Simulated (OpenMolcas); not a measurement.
**Nd²⁺ among point charges: CASSCF levels and susceptibility**

Aim: the splitting of the states of Nd²⁺ in the field of 2 point charges, its lowest levels with spin-orbit coupling and its magnetic susceptibility.

The numbers are computed with OpenMolcas 26.06 (state-averaged CASSCF, spin-orbit coupling by RASSI with atomic mean-field integrals), except any that are marked as measured or tabulated.

### Step 1. The system

| Quantity | Value |
| --- | --- |
| Species | Nd²⁺ (neodymium, Z = 60, 58 electrons) |
| Basis | ANO-RCC-VDZP [7s6p4d2f1g], 68 functions |
| Scalar Hamiltonian | DKH2, point nucleus |
| Inactive shells | 1s 2s 2p 3s 3p 3d 4s 4p 4d 5s 5p |
| Active space | 4 electrons in 7 orbitals (4f) |
| Some configurations of this space | 4f4 |
| Orbitals | optimised for the highest spin of each parity, averaged over all roots |

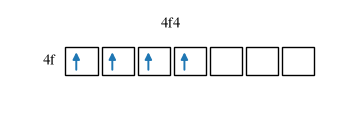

The shells outside the core, filled by Hund's rule for the drawing.

The ion sits among 2 point charges of -1.5 e arranged as a linear pair (D∞h), 2.75 Å from the ion.

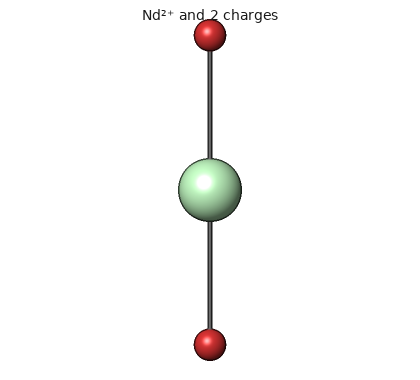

The ion and the point charges (red).

The work runs as a chain of OpenMolcas steps in one folder; each step below is one input file. Labels, J, g values, rates, χT and fits are worked out afterwards by a script from the matrices that RASSI stores. The input lists half of the charges; inversion (Group=XYZ) makes the rest.

### Step 2. One- and two-electron integrals

File a.inp:

```
&GATEWAY
Coord
1

Nd 0.0 0.0 0.0
Basis=ANO-RCC-VDZP
Group=XYZ
NoMove
AngMom=0.0 0.0 0.0
AMFI
XField
1 Angstrom 0
0.000000 0.000000 2.750000 -1.500000
&SEWARD
```

Started as:

```
> OMP_NUM_THREADS=1 MOLCAS_MEM=2252 MOLCAS_PROJECT=a pymolcas a.inp > a.log
```

The log of the run:

```text
Basis set label: ND.ANO-RCC...7S6P4D2F1G.

      Electronic valence basis set:
      ------------------
      Associated Effective Charge  60.000000 au
      Associated Actual Charge     60.000000 au
      Nuclear Model: Point charge

      Shell  nPrim  nBasis  Cartesian Spherical Contaminant
         s      25       7        X
         p      22       6        X
         d      15       4                 X
         f      11       2                 X
         g       4       1                 X
                  Relativistic Douglas-Kroll-Hess integrals:
                    - DKH order of Hamiltonian: 2
                    - DKH order of Properties : 0
                  Atomic mean-field integrals
```

### Step 3. CASSCF: quintets of even parity, 35 roots

File a.inp:

```
&RASSCF
FileOrb=start.orb
Symmetry=1
Spin=5
nActEl=4 0 0
Inactive=15 12
Ras2=0 7
CIRoot=35 35 1
SDav=35
CIMx=300
Iter=120 100
PrWF=0.3
OrbListing=Nothing
MaxOrb=0
>>> COPY $Project.JobIph JOB001
```

Started as:

```
> OMP_NUM_THREADS=1 MOLCAS_MEM=2252 MOLCAS_PROJECT=a pymolcas a.inp > a.log
```

start.orb holds the contracted functions of the basis, ordered by shell, or the orbitals of the step before.

The log of the run (excerpt; [...] marks lines left out):

```text
[...]
      Number of active orbitals                  7
[...]
      Spin quantum number                      2.0
[...]
      Active orbitals                            0   7
[...]
      Number of CSFs                            35
      Number of root(s) required                35
[...]
      Convergence after  9 iterations
[...]
      Natural orbitals and occupation numbers for root  1
      sym 2:   0.833845   0.314502   0.833845   0.197886   0.314502   0.752710   0.752710
      Natural orbitals and occupation numbers for root  2
      sym 2:   0.414494   0.202145   0.965605   0.797855   0.585506   0.624515   0.409881
      Natural orbitals and occupation numbers for root  3
      sym 2:   0.965605   0.202145   0.414494   0.409881   0.624515   0.797855   0.585506
::    RASSCF root number  1 Total energy:  -9616.62921844
::    RASSCF root number  2 Total energy:  -9616.62909699
::    RASSCF root number  3 Total energy:  -9616.62909699
[...]
::    RASSCF root number 27 Total energy:  -9616.53102661
::    RASSCF root number 28 Total energy:  -9616.53102661
::    RASSCF root number 29 Total energy:  -9616.53038925
::    RASSCF root number 30 Total energy:  -9616.53038925
```

### Step 4. CASSCF: triplets of even parity, 162 roots

File a.inp:

```
&RASSCF
FileOrb=start.orb
Symmetry=1
Spin=3
nActEl=4 0 0
Inactive=15 12
Ras2=0 7
CIRoot=162 162 1
SDav=210
CIMx=300
Iter=120 100
PrWF=0.3
OrbListing=Nothing
MaxOrb=0
CIOnly
>>> COPY $Project.JobIph JOB002
```

The log of the run (excerpt; [...] marks lines left out):

```text
[...]
      Number of active orbitals                  7
[...]
      Spin quantum number                      1.0
[...]
      Active orbitals                            0   7
[...]
      Number of CSFs                           210
      Number of root(s) required               162
[...]
      Natural orbitals and occupation numbers for root  1
      sym 2:   0.581026   0.615433   0.493884   0.619315   0.493884   0.581026   0.615433
      Natural orbitals and occupation numbers for root  2
      sym 2:   0.581026   0.615433   0.493884   0.619315   0.493884   0.581026   0.615433
      Natural orbitals and occupation numbers for root  3
      sym 2:   0.621401   0.443015   0.621401   0.534740   0.534740   0.622351   0.622351
::    RASSCF root number  1 Total energy:  -9616.55696717
::    RASSCF root number  2 Total energy:  -9616.55696717
::    RASSCF root number  3 Total energy:  -9616.55657788
[...]
::    RASSCF root number 27 Total energy:  -9616.53136897
::    RASSCF root number 28 Total energy:  -9616.53136897
::    RASSCF root number 29 Total energy:  -9616.53067206
::    RASSCF root number 30 Total energy:  -9616.53039216
```

CIOnly: the orbitals of an earlier block are kept, and only the CI is solved.

### Step 5. CASSCF: singlets of even parity, 162 roots

File a.inp:

```
&RASSCF
FileOrb=start.orb
Symmetry=1
Spin=1
nActEl=4 0 0
Inactive=15 12
Ras2=0 7
CIRoot=162 162 1
SDav=196
CIMx=300
Iter=120 100
PrWF=0.3
OrbListing=Nothing
MaxOrb=0
CIOnly
>>> COPY $Project.JobIph JOB003
```

Started as:

```
> OMP_NUM_THREADS=1 MOLCAS_MEM=2252 MOLCAS_PROJECT=a pymolcas a.inp > a.log
```

The log of the run (excerpt; [...] marks lines left out):

```text
[...]
      Number of active orbitals                  7
[...]
      Spin quantum number                      0.0
[...]
      Active orbitals                            0   7
[...]
      Number of CSFs                           196
      Number of root(s) required               162
[...]
      Natural orbitals and occupation numbers for root  1
      sym 2:   0.782507   0.506535   0.506535   0.143099   0.639408   0.639408   0.782507
      Natural orbitals and occupation numbers for root  2
      sym 2:   0.782507   0.506535   0.506535   0.143099   0.639408   0.639408   0.782507
      Natural orbitals and occupation numbers for root  3
      sym 2:   0.187456   0.685133   0.187456   0.881843   0.685133   0.686490   0.686490
::    RASSCF root number  1 Total energy:  -9616.51681746
::    RASSCF root number  2 Total energy:  -9616.51681746
::    RASSCF root number  3 Total energy:  -9616.51480342
[...]
::    RASSCF root number 27 Total energy:  -9616.49029716
::    RASSCF root number 28 Total energy:  -9616.48843685
::    RASSCF root number 29 Total energy:  -9616.48843685
::    RASSCF root number 30 Total energy:  -9616.48433984
```

CIOnly: the orbitals of an earlier block are kept, and only the CI is solved.

### Step 6. State interaction with spin-orbit coupling

File a.inp:

```
&RASSI
NrOfJobIphs=3 33 106 31
1 2 3 4 5 6 7 8 9 10 11 12 13 14 15 16 17 18 19 20 21 22 23 24 25 26 27
28 29 30 31 32 33
1 2 3 4 5 6 7 8 9 10 11 12 13 14 15 16 17 18 19 20 21 22 23 24 25 26 27
28 29 30 31 32 33 34 35 36 37 38 39 40 41 42 43 44 45 46 47 48 49 50 51
52 53 54 55 56 57 58 59 60 61 62 63 64 65 66 67 68 69 70 71 72 73 74 75
76 77 78 79 80 81 82 83 84 85 86 87 88 89 90 91 92 93 94 95 96 97 98 99
100 101 102 103 104 105 106
1 2 3 4 5 6 7 8 9 10 11 12 13 14 15 16 17 18 19 20 21 22 23 24 25 26 27
28 29 30 31
IphNames
JOB001
JOB002
JOB003
EJob
SpinOrbit
DIPRint=1.0
SOCoupling=1000.0
Subsets=2
Property=9
'ANGMOM' 1 'ANGMOM' 2 'ANGMOM' 3 'MLTPL  1' 1 'MLTPL  1' 2 'MLTPL  1' 3
'AMFI' 1 'AMFI' 2 'AMFI' 3
SOProperty=3
'ANGMOM' 1 'ANGMOM' 2 'ANGMOM' 3
```

Started as:

```
> OMP_NUM_THREADS=1 MOLCAS_MEM=2252 MOLCAS_PROJECT=a pymolcas a.inp > a.log
```

The log of the run (excerpt; [...] marks lines left out):

```text
SPIN-FREE ENERGIES:
  (Shifted by EMIN (a.u.) =      -9616.6292184362)
 SF State       Relative EMIN(au)   Rel lowest level(eV)    D:o, cm**(-1)      L_eff
     1             0.0000000000        0.0000000000              0.0000         6.0
     2             0.0001214510        0.0033048503             26.6554         6.0
     3             0.0001214510        0.0033048503             26.6554         6.0
     4             0.0004549291        0.0123792520             99.8454         6.0
     5             0.0004549291        0.0123792520             99.8454         6.0
     6             0.0009363702        0.0254799300            205.5095         6.0
     7             0.0009363702        0.0254799300            205.5095         6.0
     8             0.0015687986        0.0426891845            344.3115         6.0
     9             0.0015687986        0.0426891845            344.3115         6.0
    10             0.0025745400        0.0700568016            565.0462         6.0
[...]
Eigenvalues of complex Hamiltonian:
   -----------------------------------
  (Shifted by EMIN (a.u.) =      -9616.6292184362)
 SO State       Relative EMIN(au)   Rel lowest level(eV)    D:o, cm**(-1)     J-value
     1            -0.0148203476        0.0000000000              0.0000         4.0
     2            -0.0146306808        0.0051610952             41.6270         3.9
     3            -0.0146306809        0.0051610950             41.6270         3.9
     4            -0.0140894598        0.0198884714            160.4113         3.5
     5            -0.0140894598        0.0198884713            160.4113         3.5
     6            -0.0131561878        0.0452840960            365.2409         2.9
     7            -0.0131561878        0.0452840960            365.2409         2.9
     8            -0.0113576215        0.0942255783            759.9805         1.7
     9            -0.0113576215        0.0942255783            759.9805         1.7
    10            -0.0092111188        0.1526348922           1231.0834         5.0
    11            -0.0091117623        0.1553385188           1252.8896         4.9
[...]
```

These steps: 2.4 min of run time, 1 thread of Intel Xeon Platinum 8175M at 2.50GHz (Skylake/Cascade Lake), shared host.

States without spin-orbit coupling:

```
 state  degeneracy  E (cm-1)  free-ion L (%)
5Sigma           1         0         I (100)
   5Pi           2        27         I (100)
5Delta           2       100         I (100)
  5Phi           2       206         I (100)
5Gamma           2       344         I (100)
    5H           2       565         I (100)
    5I           2       992         I (100)
  5Phi           2     12936          F (97)
5Delta           2     13372          F (98)
5Sigma           1     13628         S (100)
   5Pi           2     13930          F (99)
5Sigma           1     14196         F (100)
    3K           2     15857         K (100)
    3I           2     15943          K (99)
    3H           2     16016          K (99)
3Gamma           2     16083          K (99)
  3Phi           2     16138          K (99)
3Delta           2     16176          K (99)
   3Pi           2     16197          K (99)
3Sigma           1     16203          K (99)
3Sigma           1     19986          H (99)
   3Pi           2     20012          H (98)
3Delta           2     20102          H (97)
  3Phi           2     20290          H (96)
```

With spin-orbit coupling:

| E (cm-1) | Degeneracy | 2S+1 | J | abs mJ (%) | g |
| --- | --- | --- | --- | --- | --- |
| 0.0 | 1 | 5 | 4.00 | 0 (100) |  |
| 41.6 | 2 | 5 | 4.00 | 1 (100) | 0.00 0.00 1.45 |
| 160.4 | 2 | 5 | 4.01 | 2 (100) | 0.00 0.00 2.83 |
| 365.2 | 2 | 5 | 4.02 | 3 (100) | 0.00 0.00 4.18 |
| 760.0 | 2 | 5 | 4.07 | 4 (100) | 0.00 0.00 5.64 |
| 1231 | 1 | 5 | 5.00 | 0 (100) |  |
| 1253 | 2 | 5 | 4.99 | 1 (100) | 0.00 0.00 1.78 |
| 1323 | 2 | 5 | 5.00 | 2 (100) | 0.00 0.00 3.59 |
| 1458 | 2 | 5 | 4.99 | 3 (100) | 0.00 0.00 5.40 |
| 1688 | 2 | 5 | 4.98 | 4 (100) | 0.00 0.00 7.08 |
| 1897 | 2 | 5 | 5.05 | 5 (100) | 0.00 0.00 9.66 |
| 2569 | 1 | 5 | 5.99 | 0 (100) |  |
| 2584 | 2 | 5 | 5.99 | 1 (100) | 0.00 0.00 2.08 |
| 2633 | 2 | 5 | 5.99 | 2 (100) | 0.00 0.00 4.17 |
| 2724 | 2 | 5 | 5.99 | 3 (100) | 0.00 0.00 6.27 |
| 2870 | 2 | 5 | 5.98 | 4 (100) | 0.00 0.00 8.36 |
| 3063 | 2 | 5 | 5.99 | 5 (100) | 0.00 0.00 10.61 |
| 3245 | 2 | 5 | 6.03 | 6 (100) | 0.00 0.00 13.32 |
| 3994 | 1 | 5 | 6.99 | 0 (100) |  |
| 4007 | 2 | 5 | 6.99 | 1 (100) | 0.00 0.00 2.28 |
| 4047 | 2 | 5 | 6.99 | 2 (100) | 0.00 0.00 4.57 |
| 4115 | 2 | 5 | 6.99 | 3 (100) | 0.00 0.00 6.87 |
| 4218 | 2 | 5 | 6.99 | 4 (100) | 0.00 0.00 9.18 |
| 4363 | 2 | 5 | 6.98 | 5 (100) | 0.00 0.00 11.50 |

The table of states holds 24 of 94 computed; the rest, higher up, is left out. Principal g values are given for doublets only; a zero marks a field direction without first-order Zeeman splitting.

Powder χT (cm³ K/mol): 0.06 at 2 K, 0.14 at 5 K, 0.29 at 10 K, 0.52 at 20 K, 0.74 at 50 K, 0.84 at 100 K, 0.90 at 150 K, 0.93 at 200 K, 0.97 at 250 K, 1.00 at 300 K.

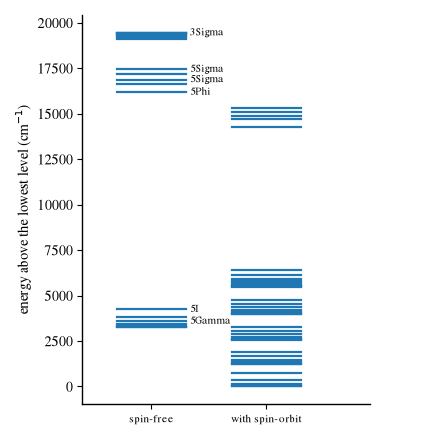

The states in the field without (left) and with (right) spin-orbit coupling.

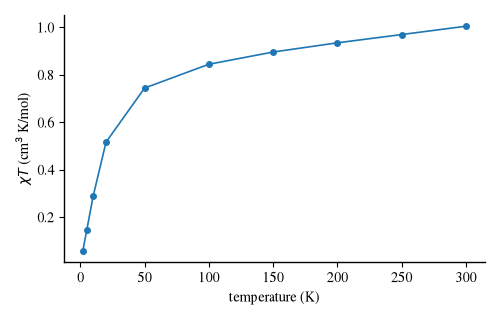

χT against temperature.

Stevens parameters of the J = 4 multiplet, 760 cm⁻¹ wide (cm⁻¹): B20 = 1.576e+01, B40 = 2.630e-02, B60 = 3.219e-04.

Orbitals of the lowest block (energies include the constant potential of the surroundings):

```
shell     space  energy (hartree)  mean occupation  ⟨r²⟩ (bohr²)
   1s  inactive        -1607.1463            2.000      0.000726
   2s  inactive         -264.0847            2.000        0.0119
   2p  inactive         -236.2519            6.000       0.00957
   3s  inactive          -58.9431            2.000        0.0804
   3p  inactive          -49.9200            6.000        0.0804
   3d  inactive          -37.2078           10.000        0.0684
   4s  inactive          -12.3803            2.000         0.416
   4p  inactive           -9.3161            6.000         0.469
   4d  inactive           -4.8017           10.000         0.584
   4f      RAS2                              4.000          1.33
   5s  inactive           -1.7311            2.000          2.53
   5p  inactive           -0.9009            6.000          3.41
```

### Step 7. Results

```
                                            quantity                               value
                                              method                              CASSCF
                              spin-free ground state  5Sigma, 1-fold in its orbital part
first state of the same spin within the active space                    5Pi at 26.7 cm⁻¹
                                        lowest level                              1-fold
                                          next level                           41.6 cm⁻¹
                                         χT at 300 K                      1.00 cm³ K/mol
                           effective moment at 300 K                             2.83 μB
```

In words: The spin-free ground state (5Sigma) comes to 100 % from free-ion I terms and keeps the highest spin of the shell. The triplets, singlets rest on orbitals optimised for another spin in at least one step, which raises them against the optimised states. Not all states of the active space went into the spin-orbit step. High states of lower spin are left out of the spin-orbit mixing, and CASSCF puts spin-flip levels too high. Point charges carry no covalency, so the field is a model and not that of real ligands.
